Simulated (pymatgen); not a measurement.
# X-ray and neutron powder patterns of CuO

CuO in the orthorhombic space group Cccm, with a = 3.982 Å, b = 4.307 Å and c = 5.156 Å (computed by DFT). Both patterns were computed from this one structure by kinematic theory, for X-rays of 1.2398 Å and neutrons of 1 Å (nuclear scattering alone). The axis Q = 4π sin θ/λ doesn’t depend on the wavelength, so lines of the same planes stand at the same place.

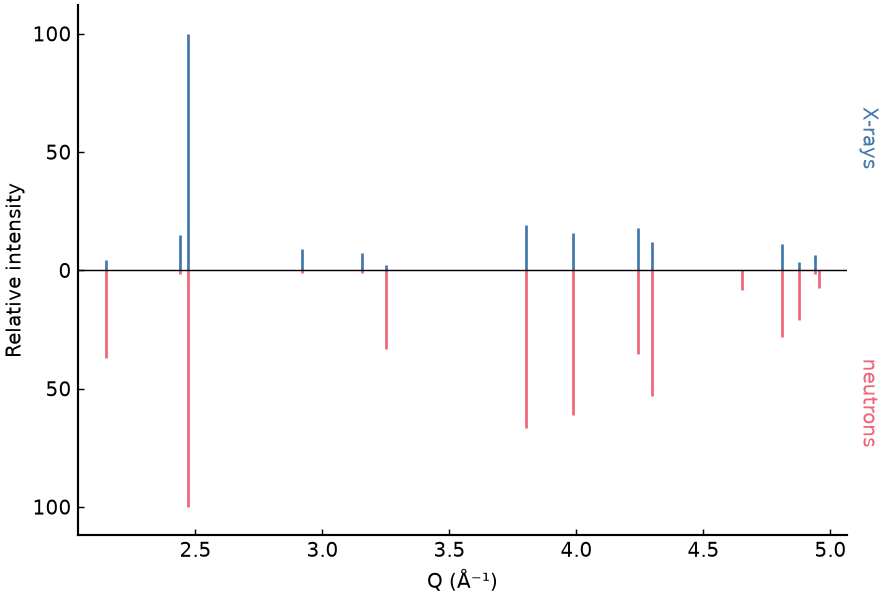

(111), at d = 2.543 Å, is the strongest line with both in the range shown. (022) goes from 19 % with X-rays to 67 % with neutrons. X-rays scatter from electrons, so Cu with 29 of them outweighs O with 8, and the atoms' scattering falls off towards high Q. Neutrons scatter from nuclei, without such a fall-off, and with scattering lengths that have nothing to do with the number of electrons: 7.7 fm for Cu and 5.8 fm for O. Both patterns are scaled to their strongest line in the range shown; lines under about 0.5 % are missing. The structure is taken as given: this run doesn't tell whether it is the form that the compound takes at room conditions.

Measured cost of the runs behind these results (pymatgen, CuO), all on 1 thread of Arm Neoverse N1, shared host:

| run | wall time |
| --- | --- |
| X-ray powder pattern | 2.2 s |
| neutron powder pattern | 2.2 s |
